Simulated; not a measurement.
# ²⁹Si MAS spectrum of paramagnetic MnCu₂SiSe₄ at two spinning rates

MnCu₂SiSe₄, orthorhombic, space group Pmn2₁ (No. 31). Each Mn ion has spin 5/2; the little of its spin density that sits at the other nuclei shifts their NMR lines. That density was computed with PBEsol (U = 3.9 eV on Mn), relaxed atoms and all moments parallel, and scaled down to the polarisation that a field gives above the ordering temperature, as S(S + 1)/(T − θ), with θ set to zero, which leaves the size of the shifts rough. The spread of the sidebands comes from the dipole fields of the ions. The spectra are drawn for 9.4 T (79.6 MHz) and 320 K, with lines of a set width; real ones are often much broader and then run together.

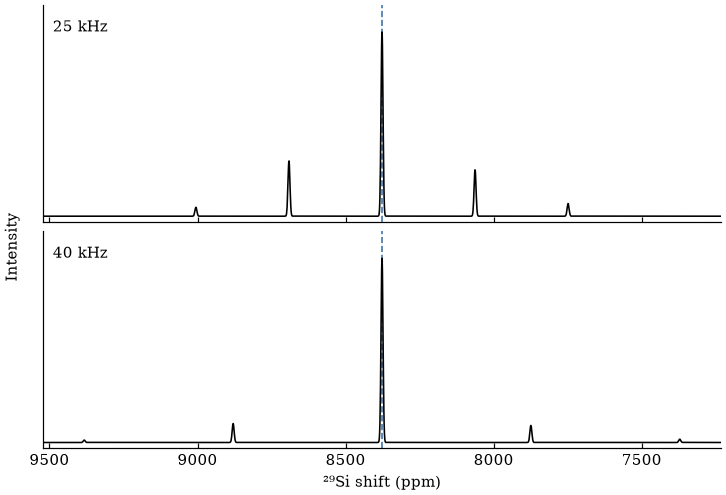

The isotropic line stands at 8377 ppm (dashed) in both spectra. All others are sidebands, 314 ppm apart at 25 kHz and 503 ppm at 40 kHz, so they move when the rate changes and give themselves away. Orbital shifts and those from an anisotropic g aren't included. Whether MnCu₂SiSe₄ takes this structure at room conditions isn't tested here.

Measured cost: 47 s on 4 threads of Arm Neoverse V2, shared host (SCF and fields at the nuclei, PBEsol+U, spin-polarised, MnCu2SiSe4, 16 atoms, k-mesh 3×3×3, cutoff 420 eV).
